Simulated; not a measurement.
**C3H8BCl2N: one molecule under many settings**

Aim: run C3H8BCl2N under a spread of inputs, and see what each costs and gives.

Computed with an electronic-structure code, Gaussian basis. Level: the settings change from run to run.

**1. The relaxed structure**

An earlier PBE0-D4 in a triple-zeta def2 set relaxation fixed the geometry.

SMILES `CC(C)NB(Cl)Cl`, 15 atoms, charge 0, spin multiplicity 1.

Atoms are counted from 1 here; the program's logs count them from 0.

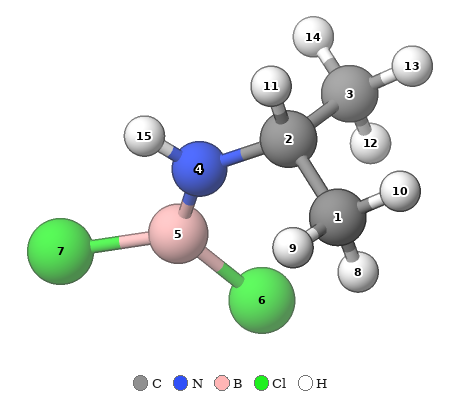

The geometry (carbon grey, nitrogen blue, boron pink, chlorine green, hydrogen white); atoms are numbered from 1 in the order of the file.

**2. B2GP-PLYP/def2-SVPD**

Options: charge -1, multiplicity 2, atoms shaken by 0.03 Å.

Input file in.yaml:

```yaml
crystal:
  periodic: [false, false, false]
  atoms:
    - {symbol: C, position_ang: [-0.639739, -1.437439, -0.036803]}
    - {symbol: C, position_ang: [0.371085, -0.423960, 0.424052]}
    - {symbol: C, position_ang: [1.428448, -0.152607, -0.692000]}
    - {symbol: N, position_ang: [-0.323109, 0.827714, 0.828507]}
    - {symbol: B, position_ang: [-1.083792, 1.720210, 0.219559]}
    - {symbol: Cl, position_ang: [-1.452912, 1.633379, -1.532405]}
    - {symbol: Cl, position_ang: [-1.675411, 3.078792, 1.149192]}
    - {symbol: H, position_ang: [-1.149993, -1.151487, -0.911729]}
    - {symbol: H, position_ang: [-1.397774, -1.667339, 0.748396]}
    - {symbol: H, position_ang: [-0.129100, -2.439199, -0.299748]}
    - {symbol: H, position_ang: [0.829661, -0.841741, 1.291409]}
    - {symbol: H, position_ang: [0.986749, 0.332186, -1.584922]}
    - {symbol: H, position_ang: [1.948095, -1.046851, -0.923015]}
    - {symbol: H, position_ang: [2.161924, 0.645418, -0.317428]}
    - {symbol: H, position_ang: [-0.144703, 0.920101, 1.853316]}
basis:
  gaussian: {orbitals: def2-SVPD}
total_charge: -1
magnetization: {spin_polarized: true, initial_magnetization: 1}
hamiltonian: {xc: {name: B2GP-PLYP}}
output: {forces: true}
```

Launch:

```
$ dft run in.yaml --threads 4 --pin off --events-out ev --progress --plain --max-ram 11315MiB
```

Output, cut to the lines that bear on the results:

```text
Functional definition: B2GP-PLYP
  name "B2GP-PLYP"
  cite "Karton, Tarnopolsky, Lamère, Schatz & Martin, J. Phys. Chem. A 112, 12868 (2008) doi:10.1021/jp801805p"
  cite "Becke, Phys. Rev. A 38, 3098 (1988) doi:10.1103/PhysRevA.38.3098"
  cite "Lee, Yang & Parr, Phys. Rev. B 37, 785 (1988) doi:10.1103/PhysRevB.37.785"
[...]
2121 factors; integrals over basis functions are off by at most 1.1e-3 eV
[...]
a density is far from that of the atoms, so the factors are made again for it
2168 factors; integrals over basis functions are off by at most 1.0e-3 eV
[...]
mean field -30414.97890431 eV, -1117.7298587201 hartree, gradient 1.6e-6 eV, S^2 0.750280; 5 other end points of the search recorded, 0 dependent functions left out
15 core orbitals not correlated: weight in the atoms' cores, before any rotation towards them, 1.000 or more for the frozen orbitals, at most 0.000 for the correlated occupied ones
reference -30414.97904497 eV, -1117.7298638895 hartree; 22, 21 occupied and 181, 182 virtual orbitals, 2168 factors
second order -32.52982162 eV of doubles, -0.00000000 eV of singles
[...]
Total energy: -30426.68978076 eV, -1118.1602254918 hartree
Atom 0 at    -0.639739    -1.437439    -0.036803 Å, force     0.490845    -2.721097     0.880725 eV/Å
Atom 1 at     0.371085    -0.423960     0.424052 Å, force    -0.729968     1.155228    -2.410440 eV/Å
Atom 2 at     1.428448    -0.152607    -0.692000 Å, force    -0.187577     2.650073     1.413448 eV/Å
Atom 3 at    -0.323109     0.827714     0.828507 Å, force     2.757607    -3.081323     2.665712 eV/Å
Atom 4 at    -1.083792     1.720210     0.219559 Å, force    -0.965449     1.262399    -1.198881 eV/Å
Atom 5 at    -1.452912     1.633379    -1.532405 Å, force    -0.220195     0.098197    -0.390502 eV/Å
Atom 6 at    -1.675411     3.078792     1.149192 Å, force    -0.511001     0.811924     0.324440 eV/Å
Atom 7 at    -1.149993    -1.151487    -0.911729 Å, force    -0.813790     0.649678    -1.281911 eV/Å
Atom 8 at    -1.397774    -1.667339     0.748396 Å, force     0.394396     0.240207    -0.287518 eV/Å
Atom 9 at    -0.129100    -2.439199    -0.299748 Å, force    -0.472501     1.239546     0.436877 eV/Å
Atom 10 at     0.829661    -0.841741     1.291409 Å, force     0.735212     0.007852     0.988282 eV/Å
Atom 11 at     0.986749     0.332186    -1.584922 Å, force    -0.054844    -0.611418     0.305073 eV/Å
Atom 12 at     1.948095    -1.046851    -0.923015 Å, force     0.699543    -1.139509    -0.475832 eV/Å
Atom 13 at     2.161924     0.645418    -0.317428 Å, force    -0.673665    -1.111884    -0.260063 eV/Å
Atom 14 at    -0.144703     0.920101     1.853316 Å, force    -0.448612     0.550126    -0.709410 eV/Å
Dipole moment:     0.270855    -0.630506    -0.498599 e Å
```

It took 1.9 min on 4 threads of Arm Neoverse V1, shared host; peak memory 1.4 GiB.

Largest force 4.920 eV/Å, ⟨S²⟩ 0.750.

**3. RPA/def2-mTZVPP**

This run has atoms shaken by 0.03 Å, correlated electrons set to outside_noble_gas.

Input file in.yaml:

```yaml
crystal:
  periodic: [false, false, false]
  atoms:
    - {symbol: C, position_ang: [-0.697284, -1.519063, -0.097355]}
    - {symbol: C, position_ang: [0.357050, -0.413905, 0.404129]}
    - {symbol: C, position_ang: [1.453816, -0.114269, -0.657187]}
    - {symbol: N, position_ang: [-0.227929, 0.748109, 0.888280]}
    - {symbol: B, position_ang: [-1.076592, 1.663397, 0.164611]}
    - {symbol: Cl, position_ang: [-1.460196, 1.602877, -1.502244]}
    - {symbol: Cl, position_ang: [-1.631375, 3.163591, 1.088097]}
    - {symbol: H, position_ang: [-1.133823, -1.147719, -0.944730]}
    - {symbol: H, position_ang: [-1.351260, -1.687801, 0.742045]}
    - {symbol: H, position_ang: [-0.166581, -2.405170, -0.321721]}
    - {symbol: H, position_ang: [0.902826, -0.868884, 1.269344]}
    - {symbol: H, position_ang: [0.984062, 0.219879, -1.599488]}
    - {symbol: H, position_ang: [1.984171, -1.083988, -0.923293]}
    - {symbol: H, position_ang: [2.185687, 0.551840, -0.299785]}
    - {symbol: H, position_ang: [-0.142100, 0.990594, 1.886276]}
basis:
  gaussian: {orbitals: def2-mTZVPP}
hamiltonian: {xc: {name: PBE0}}
correlation: {method: rpa, electrons: outside_noble_gas}
```

Launched as before.

Output, cut to the lines that bear on the results:

```text
Functional definition: PBE0
  name "PBE0"
  cite "Adamo & Barone, J. Chem. Phys. 110, 6158 (1999) doi:10.1063/1.478522"
  cite "Perdew, Burke & Ernzerhof, Phys. Rev. Lett. 77, 3865 (1996) doi:10.1103/PhysRevLett.77.3865"
  parent pbe
[...]
1781 factors; integrals over basis functions are off by at most 1.2e-3 eV
[...]
mean field -30443.80415457 eV, -1118.7891671290 hartree, gradient 7.1e-6 eV, S^2 0.000000; 0 other end points of the search recorded, 0 dependent functions left out
15 core orbitals not correlated: weight in the atoms' cores, before any rotation towards them, 1.000 or more for the frozen orbitals, at most 0.000 for the correlated occupied ones
reference -30382.92065886 eV, -1116.5517399296 hartree; 21, 21 occupied and 158, 158 virtual orbitals, 1781 factors
Total energy: -30424.56800713 eV, -1118.0822517493 hartree
```

Run time: 9.5 s. Hardware: 4 threads of Arm Neoverse V1, shared host.

**4. RPBE/aug-cc-pVDZ**

Input file in.yaml:

```yaml
crystal:
  periodic: [false, false, false]
  atoms:
    - {symbol: C, position_ang: [-0.627420, -1.467372, -0.074842]}
    - {symbol: C, position_ang: [0.382387, -0.428573, 0.388346]}
    - {symbol: C, position_ang: [1.438619, -0.140490, -0.667504]}
    - {symbol: N, position_ang: [-0.269622, 0.797371, 0.859836]}
    - {symbol: B, position_ang: [-1.055291, 1.725983, 0.199951]}
    - {symbol: Cl, position_ang: [-1.475395, 1.615084, -1.509426]}
    - {symbol: Cl, position_ang: [-1.680523, 3.108646, 1.111970]}
    - {symbol: H, position_ang: [-1.161681, -1.126779, -0.962912]}
    - {symbol: H, position_ang: [-1.359494, -1.672988, 0.708429]}
    - {symbol: H, position_ang: [-0.117345, -2.400982, -0.322704]}
    - {symbol: H, position_ang: [0.895069, -0.835086, 1.265614]}
    - {symbol: H, position_ang: [0.985715, 0.252562, -1.578824]}
    - {symbol: H, position_ang: [1.973140, -1.058346, -0.922570]}
    - {symbol: H, position_ang: [2.163584, 0.589327, -0.302122]}
    - {symbol: H, position_ang: [-0.113544, 0.991041, 1.836059]}
basis:
  gaussian: {orbitals: aug-cc-pVDZ}
hamiltonian: {xc: {name: RPBE}}
```

The command is unchanged.

Output:

```text
Functional definition: RPBE
  name "RPBE"
  cite "Hammer, Hansen & Nørskov, Phys. Rev. B 59, 7413 (1999) doi:10.1103/PhysRevB.59.7413"
  cite "Perdew, Burke & Ernzerhof, Phys. Rev. Lett. 77, 3865 (1996) doi:10.1103/PhysRevLett.77.3865"
  parameter kappa = 0.804
  parameter beta = 0.06672455060314922
  exchange = rpbe_x(kappa = kappa, mu = beta*pi^2/3)
  correlation = pbe_c(beta = beta)
2295 factors; their error is unknown
mean field evaluation 1: about -30433.9502 eV, gradient 9.4e1 eV
mean field evaluation 2: about -30313.2478 eV, gradient 2.1e2 eV
mean field evaluation 4: about -30454.6140 eV, gradient 2.1e1 eV
mean field evaluation 8: about -30455.6705 eV, gradient 3.7e-1 eV
mean field evaluation 16: about -30455.6064 eV, gradient 1.3e-3 eV
mean field -30455.60636713 eV, -1119.2228904405 hartree, gradient 3.0e-5 eV, S^2 0.000000; 0 other end points of the search recorded, 0 dependent functions left out
reference -30455.60645930 eV, -1119.2228938278 hartree; 36, 36 occupied and 205, 205 virtual orbitals, 2295 factors
Total energy: -30455.60645930 eV, -1119.2228938278 hartree
```

It took 6 s on 4 threads of Arm Neoverse V1, shared host.

**5. wB97/def2-SVPD**

Options: unrestricted orbitals, high accuracy.

in.yaml: that of step 4 with these lines changed.

```diff
@@ -19,3 +19,5 @@
 basis:
-  gaussian: {orbitals: aug-cc-pVDZ}
-hamiltonian: {xc: {name: RPBE}}
+  gaussian: {orbitals: def2-SVPD}
+magnetization: {spin_polarized: true, initial_magnetization: 0}
+hamiltonian: {xc: {name: wB97}}
+accuracy: high
```

Launched as before.

Output, cut to the lines that bear on the results:

```text
Functional definition: wB97
  name "wB97"
  cite "Chai & Head-Gordon, J. Chem. Phys. 128, 084106 (2008) doi:10.1063/1.2834918"
  cite "Becke, J. Chem. Phys. 107, 8554 (1997) doi:10.1063/1.475007"
[...]
  # The coefficients of nought are those of the uniform gas.
[...]
      + integral(e_c_pw_opposite_spin*poly(b97_u_opposite, 1, cos1, cos2, cos3, cos4))
4375 factors; integrals over basis functions are off by at most 3.9e-9 eV
1110 factors; integrals over basis functions are off by at most 2.0e-9 eV
[...]
mean field -30445.29242086 eV, -1118.8438599064 hartree, gradient 6.1e-8 eV, S^2 0.000000; 0 other end points of the search recorded, 0 dependent functions left out
reference -30445.29241943 eV, -1118.8438598535 hartree; 36, 36 occupied and 182, 182 virtual orbitals, 4375 factors
Total energy: -30445.29241943 eV, -1118.8438598535 hartree
```

Wall time 85 s (4 threads of Arm Neoverse V1, shared host); peak memory 2.8 GiB.

⟨S²⟩ 0.000.

**6. r2SCANh/def2-TZVPP**

in.yaml: that of step 5 with these lines changed.

```diff
@@ -19,5 +19,4 @@
 basis:
-  gaussian: {orbitals: def2-SVPD}
-magnetization: {spin_polarized: true, initial_magnetization: 0}
-hamiltonian: {xc: {name: wB97}}
-accuracy: high
+  gaussian: {orbitals: def2-TZVPP}
+hamiltonian: {xc: {name: r2SCANh}}
+output: {forces: true}
```

Launched as before.

Output, cut to the lines that bear on the results:

```text
Functional definition: r2SCANh
  name "r2SCANh"
  cite "Bursch, Neugebauer, Ehlert & Grimme, J. Chem. Phys. 156, 134105 (2022) doi:10.1063/5.0086040"
  cite "Furness, Kaplan, Ning, Perdew & Sun, J. Phys. Chem. Lett. 11, 8208 (2020) doi:10.1021/acs.jpclett.0c02405"
  cite "Furness, Kaplan, Ning, Perdew & Sun, J. Phys. Chem. Lett. 11, 9248 (2020) doi:10.1021/acs.jpclett.0c03077"
  parent r2scan
[...]
1924 factors; their error is unknown
[...]
mean field -30454.63690627 eV, -1119.1872634111 hartree, gradient 4.3e-5 eV, S^2 0.000000; 0 other end points of the search recorded, 0 dependent functions left out
[...]
reference -30454.63691873 eV, -1119.1872638691 hartree; 36, 36 occupied and 315, 315 virtual orbitals, 1924 factors
Total energy: -30454.63691873 eV, -1119.1872638691 hartree
Atom 0 at    -0.627420    -1.467372    -0.074842 Å, force    -0.092591    -0.092865    -0.048385 eV/Å
[...]
Atom 5 at    -1.475395     1.615084    -1.509426 Å, force    -0.011288    -0.001407    -0.043114 eV/Å
Atom 6 at    -1.680523     3.108646     1.111970 Å, force    -0.020889     0.046204     0.031680 eV/Å
Atom 7 at    -1.161681    -1.126779    -0.962912 Å, force     0.047743    -0.024744     0.068094 eV/Å
Atom 8 at    -1.359494    -1.672988     0.708429 Å, force     0.053451     0.015174    -0.057584 eV/Å
Atom 9 at    -0.117345    -2.400982    -0.322704 Å, force    -0.035711     0.070498     0.018616 eV/Å
Atom 10 at     0.895069    -0.835086     1.265614 Å, force    -0.033017     0.028512    -0.052056 eV/Å
Atom 11 at     0.985715     0.252562    -1.578824 Å, force     0.030963    -0.035533     0.072839 eV/Å
Atom 12 at     1.973140    -1.058346    -0.922570 Å, force    -0.041162     0.066830     0.019861 eV/Å
Atom 13 at     2.163584     0.589327    -0.302122 Å, force    -0.053316    -0.053159    -0.026531 eV/Å
Atom 14 at    -0.113544     0.991041     1.836059 Å, force    -0.010446    -0.015091    -0.071061 eV/Å
Dipole moment:     0.376066    -0.479574     0.237150 e Å
```

Run time: 26 s. Hardware: 4 threads of Arm Neoverse V1, shared host; peak memory 1.6 GiB.

Largest force 0.186 eV/Å, dipole 3.14 D.

**7. HSE06/cc-pVDZ**

Set apart from the defaults: multiplicity 3, atoms shaken by 0.15 Å, relativity set to scalar.

Input file in.yaml:

```yaml
crystal:
  periodic: [false, false, false]
  atoms:
    - {symbol: C, position_ang: [-0.736995, -1.611929, -0.130867]}
    - {symbol: C, position_ang: [0.280100, -0.322867, 0.471320]}
    - {symbol: C, position_ang: [1.525103, -0.170273, -0.775341]}
    - {symbol: N, position_ang: [-0.073600, 0.736666, 0.935856]}
    - {symbol: B, position_ang: [-1.162273, 1.737612, 0.072702]}
    - {symbol: Cl, position_ang: [-1.555061, 1.597617, -1.647044]}
    - {symbol: Cl, position_ang: [-1.662672, 3.226554, 0.978976]}
    - {symbol: H, position_ang: [-1.005881, -1.168661, -1.270610]}
    - {symbol: H, position_ang: [-1.424835, -1.698981, 0.767396]}
    - {symbol: H, position_ang: [-0.046927, -2.547403, -0.038250]}
    - {symbol: H, position_ang: [0.838657, -0.985650, 1.251229]}
    - {symbol: H, position_ang: [1.127427, 0.235491, -1.652063]}
    - {symbol: H, position_ang: [1.860318, -1.032673, -0.903643]}
    - {symbol: H, position_ang: [2.196804, 0.625998, -0.670289]}
    - {symbol: H, position_ang: [0.027016, 1.353451, 1.842174]}
basis:
  gaussian: {orbitals: cc-pVDZ}
magnetization: {spin_polarized: true, initial_magnetization: 2}
hamiltonian: {xc: {name: HSE06}, pseudopotentials: {relativity: scalar}}
output: {forces: true}
```

The command is unchanged.

Output:

```text
Functional definition: HSE06
  name "HSE06"
  cite "Heyd, Scuseria & Ernzerhof, J. Chem. Phys. 118, 8207 (2003) doi:10.1063/1.1564060"
  cite "Krukau, Vydrov, Izmaylov & Scuseria, J. Chem. Phys. 125, 224106 (2006) doi:10.1063/1.2404663"
  cite "Heyd & Scuseria, J. Chem. Phys. 120, 7274 (2004) doi:10.1063/1.1668634"
  cite "Ernzerhof & Perdew, J. Chem. Phys. 109, 3313 (1998) doi:10.1063/1.476928"
  cite "Perdew, Burke & Ernzerhof, Phys. Rev. Lett. 77, 3865 (1996) doi:10.1103/PhysRevLett.77.3865"
  parent pbe
  parameter a = 0.25
  parameter omega = 0.11/bohr
  # The whole range is PBE's own exchange, as in plane waves. The composition of these papers is wPBEh.
  exchange = pbe_x - a*pbe_x_sr(omega) + a*exact_x_sr(omega)
  correlation = pbe_c
1394 factors; integrals over basis functions are off by at most 1.3e-3 eV
119 factors; integrals over basis functions are off by at most 2.5e-7 eV
mean field evaluation 1: about -30486.1594 eV, gradient 5.0e1 eV
mean field evaluation 2: about -30438.1083 eV, gradient 9.9e1 eV
mean field evaluation 4: about -30501.4321 eV, gradient 1.2e1 eV
mean field evaluation 8: about -30502.0880 eV, gradient 4.5e-1 eV
mean field evaluation 16: about -30502.4659 eV, gradient 3.4e-3 eV
mean field -30502.46589248 eV, -1120.9449462347 hartree, gradient 3.5e-5 eV, S^2 2.014577; 0 other end points of the search recorded, 0 dependent functions left out
the calculation of the forces begins
reference -30502.46593349 eV, -1120.9449477419 hartree; 37, 35 occupied and 109, 111 virtual orbitals, 1394 factors
Total energy: -30502.46593349 eV, -1120.9449477419 hartree
Relativity: scalar
Atom 0 at    -0.736995    -1.611929    -0.130867 Å, force     1.484015     2.237903    -0.883731 eV/Å
Atom 1 at     0.280100    -0.322867     0.471320 Å, force     6.185618   -11.724864    -2.021342 eV/Å
Atom 2 at     1.525103    -0.170273    -0.775341 Å, force    -4.992578     6.831361     2.161118 eV/Å
Atom 3 at    -0.073600     0.736666     0.935856 Å, force    -5.579465    12.225976     2.478241 eV/Å
Atom 4 at    -1.162273     1.737612     0.072702 Å, force    -0.242618    -0.715893     1.411410 eV/Å
Atom 5 at    -1.555061     1.597617    -1.647044 Å, force     0.489759    -0.262060    -0.613504 eV/Å
Atom 6 at    -1.662672     3.226554     0.978976 Å, force     0.541263    -0.176929     0.162175 eV/Å
Atom 7 at    -1.005881    -1.168661    -1.270610 Å, force    -0.078107    -1.869148     3.346112 eV/Å
Atom 8 at    -1.424835    -1.698981     0.767396 Å, force    -0.232761     0.263549    -1.635214 eV/Å
Atom 9 at    -0.046927    -2.547403    -0.038250 Å, force    -0.975250     1.648686    -0.791796 eV/Å
Atom 10 at     0.838657    -0.985650     1.251229 Å, force    -0.294904     1.092141    -0.823761 eV/Å
Atom 11 at     1.127427     0.235491    -1.652063 Å, force    -1.957146     0.080478    -1.974543 eV/Å
Atom 12 at     1.860318    -1.032673    -0.903643 Å, force     3.417063    -8.282635    -0.913981 eV/Å
Atom 13 at     2.196804     0.625998    -0.670289 Å, force     1.770119     1.087376     1.775048 eV/Å
Atom 14 at     0.027016     1.353451     1.842174 Å, force     0.464991    -2.435941    -1.676231 eV/Å
Dipole moment:     0.959854    -1.045906     0.351664 e Å
```

Wall time 8.6 s (4 threads of Arm Neoverse V1, shared host).

Largest force 13.666 eV/Å, dipole 7.02 D, ⟨S²⟩ 2.015.

**8. CCSD/6-31++G****

This run has 1 DIIS vectors, high accuracy, the search for lower states set to light.

Input file in.yaml:

```yaml
crystal:
  periodic: [false, false, false]
  atoms:
    - {symbol: C, position_ang: [-0.627420, -1.467372, -0.074842]}
    - {symbol: C, position_ang: [0.382387, -0.428573, 0.388346]}
    - {symbol: C, position_ang: [1.438619, -0.140490, -0.667504]}
    - {symbol: N, position_ang: [-0.269622, 0.797371, 0.859836]}
    - {symbol: B, position_ang: [-1.055291, 1.725983, 0.199951]}
    - {symbol: Cl, position_ang: [-1.475395, 1.615084, -1.509426]}
    - {symbol: Cl, position_ang: [-1.680523, 3.108646, 1.111970]}
    - {symbol: H, position_ang: [-1.161681, -1.126779, -0.962912]}
    - {symbol: H, position_ang: [-1.359494, -1.672988, 0.708429]}
    - {symbol: H, position_ang: [-0.117345, -2.400982, -0.322704]}
    - {symbol: H, position_ang: [0.895069, -0.835086, 1.265614]}
    - {symbol: H, position_ang: [0.985715, 0.252562, -1.578824]}
    - {symbol: H, position_ang: [1.973140, -1.058346, -0.922570]}
    - {symbol: H, position_ang: [2.163584, 0.589327, -0.302122]}
    - {symbol: H, position_ang: [-0.113544, 0.991041, 1.836059]}
basis:
  gaussian: {orbitals: "6-31++G**"}
hamiltonian: {xc: {name: HF}}
correlation: {method: ccsd, diis_vectors: 1}
accuracy: high
scf: {lower_state_search: light}
```

The command is unchanged.

Output, cut to the lines that bear on the results:

```text
Functional definition: HF
  name "HF"
  cite "Fock, Z. Phys. 61, 126 (1930) doi:10.1007/BF01340294"
  parent pbe
[...]
4129 factors; integrals over basis functions are off by at most 8.7e-9 eV
[...]
mean field -30381.91789559 eV, -1116.5148890592 hartree, gradient 3.7e-8 eV, S^2 0.000000; 0 other end points of the search recorded, 0 dependent functions left out
15 core orbitals not correlated: weight in the atoms' cores, before any rotation towards them, 1.000 or more for the frozen orbitals, at most 0.000 for the correlated occupied ones
reference -30381.91789559 eV, -1116.5148890592 hartree; 21, 21 occupied and 153, 153 virtual orbitals, 4129 factors
second order -26.14241584 eV of doubles, -0.00000000 eV of singles
cycle   1  -27.31192138 eV  change    -1.2e0 eV  update   1.1e-1
[...]
cycle  31  -28.05423701 eV  change   -2.7e-9 eV  update   2.9e-9
Total energy: -30409.97213260 eV, -1117.5458632534 hartree
```

It took 3.6 min on 4 threads of Arm Neoverse V1, shared host; peak memory 5 GiB.

T1 0.011.

(Part 1 of 2 ends here.)
